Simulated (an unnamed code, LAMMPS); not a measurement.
# Settings and their price: liquid acetonitrile at 293 K (102 atoms)

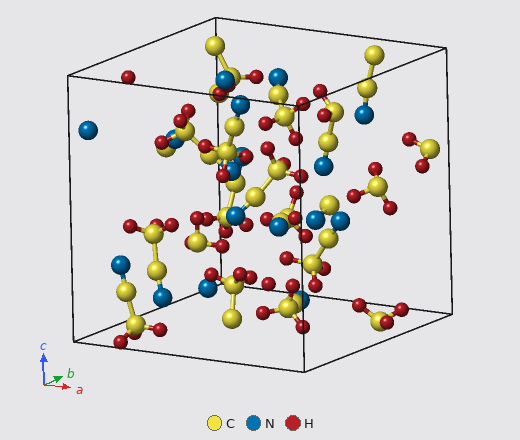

The cell (carbon yellow, nitrogen blue, hydrogen red). Bonds to atoms that aren't drawn are left out. Some periodic images of atoms are drawn too.

Density of this cell: 0.786 g/cm³. The cell holds 102 atoms: 34 C, 17 N and 51 H. Its edges and angles: a = 11.382 Å, b = 11.382 Å, c = 11.382 Å, α = 90.0°, β = 90.0°, γ = 90.0°. 17 acetonitrile placed at random, at 0.786 g/cm³; overlaps pushed apart, then 10 ps at 393 K with MMFF94 bonds, angles, torsions, charges and radii (Halgren, J. Comput. Chem. 17, 490 (1996)) in harmonic and 12-6 forms. Snapshot after 20 ps at 293 K and fixed volume.

Geometry: as built.

Reference run: Kohn-Sham DFT, PBE+D4, PAW (set soft_2), plane waves (unnamed code), cutoff 420 eV, Γ point, gaussian smearing of 0.05 eV.

```
r.m.s. force component                           : 0.9683 eV/Å
pressure                                         : 0.8615 GPa
gap (highest filled to lowest empty level) : 5.978 eV
SCF cycles                                       : 10
time                                             : 14 s on 4 threads of Arm Neoverse V2, shared host
```

Variants, in no order:
A. functional RPBE+D4
B. k-mesh 2×2×2
C. functional r2SCAN+D4 (500 eV)
D. support functions high
E. functional HSE06+D4

**Question.** Rank the variants by how far their forces lie from the reference's, least first.

B, D, A, C, E.

```tsv
variant	Δ force, r.m.s. (meV/Å)	share of r.m.s. force (%)
B. k-mesh 2×2×2	0.929	0.096
D. support functions high	7.14	0.738
A. functional RPBE+D4	99.9	10.3
C. functional r2SCAN+D4 (500 eV)	311	32.1
E. functional HSE06+D4	496	51.3
```

[Logs are printed without paths, hosts, clocks, repeated set-up lines and the standing remarks that a program may print on its own settings, such as how far it seeks lower states.]

[Hosts, paths, dates, database ids (printed as entryN), source tags and the programs' standing remarks are cut or masked in the printed files.]

[The MMFF94 radii named for the starting cell were scaled by 0.96; in molecules described by MMFF94, hydrogen bound to N, O or S took a small fixed 12-6 site in their place.]
